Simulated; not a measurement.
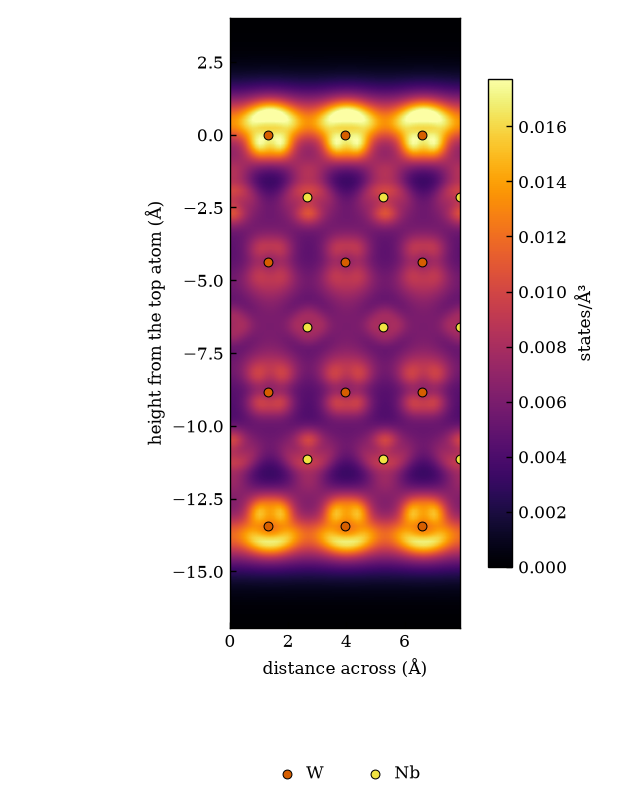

Density of all states between 0.00 and +0.25 eV (zero: the Fermi level) of NbW(001) (Cmmm bulk, the cell from a database of computed structures, not from a measurement, 7 atomic planes (those closer than 0.6 Å count as one), 13 Å, W-terminated, slab composition W4Nb3): side view, averaged along the second cell vector.

The picture shows the smooth PAW orbitals' density alone, which lacks about 10 % of these states' charge, near the nuclei; the shares below count all of it.

These are results of DFT LDA, scalar-relativistic, plane waves, PAW, not measurements. Cutoff 420 eV, 19 × 19 k-points, Gaussian smearing 0.1 eV, dipole correction. The slab is a cut without reconstruction beyond its cell, at the source's lattice constants, with its lower half held fixed and the rest relaxed. No spin polarisation. Spin–orbit coupling is left out; with W it can shift levels and gaps. The run warns that the functional's potential is rough in the thin density of the vacuum, where the tip is; weak contrasts and barriers may feel it.

The calculation's input:

```yaml
crystal:
  lattice:
    - [2.79024309, 0.0, 0.0]
    - [-0.91508218, 2.6359213, 0.0]
    - [0.0, 0.0, 33.7954837332]
  atoms:
    - { symbol: W, position: [0.4999999999, 0.5000000001, 0.2958975252] }
    - { symbol: Nb, position: [0.0, 0.0, 0.3639316803] }
    - { symbol: W, position: [0.4999999999, 0.5000000001, 0.4319658449] }
    - { symbol: Nb, position: [0.0, 0.0, 0.4978806418] }
    - { symbol: W, position: [0.4999999999, 0.5000000001, 0.5636819976] }
    - { symbol: Nb, position: [0.0, 0.0, 0.629950977] }
    - { symbol: W, position: [0.4999999999, 0.5000000001, 0.6934726533] }
basis:
  ecutwfc: 420.0
  fft_grid_basis: typed
kpoints:
  mp_grid: { grid: [19, 19, 1] }
hamiltonian:
  xc: lda
  pseudopotentials: { kind: paw }
scf:
  occupations: { method: gaussian, width: 0.1 }
output:
  forces: true
  eigenvalues: true
  band_densities:
    - { e_range: [-2.0, -1.0] }
    - { e_range: [-1.0, -0.5] }
    - { e_range: [-0.5, -0.25] }
    - { e_range: [-0.25, 0.0] }
    - { e_range: [0.0, 0.25] }
    - { e_range: [0.25, 0.5] }
    - { e_range: [0.5, 1.0] }
    - { e_range: [1.0, 1.5] }
  band_residual_tolerance: 1.0e-05
  write_potential: true
  elf: true
  write_density: true
  volumetric_format: npy
efield:
  axis: 3
  dipole_correction: true
  ramp_width: 0.04
checkpoint:
  read: start.run
  write: ck
  compress: false
  write_wavefunctions: false
  write_every: 100000
```

Command:

```sh
dft run input.yaml --threads 1 --pin off --max-ram 2211MiB --backend cpu --events-out ev --progress --plain --runs-dir out
```

This last single point, started from the relaxation's saved density, took 11 min on 1 thread of Arm Neoverse N1, with other jobs on the host, peak memory 1.2 GiB.

Q: How is this energy window spread over the atomic planes?

A: The window holds 1.1 states per cell. Shares by plane (space cut midway between planes), top to bottom: W 24 %, Nb 11 %, W 11 %, Nb 10 %, W 11 %, Nb 11 %, W 22 %; the outer planes' shares include the vacuum, and density in a gap between layers is shared out between the planes on either side. The outer planes of both faces hold more than their share.
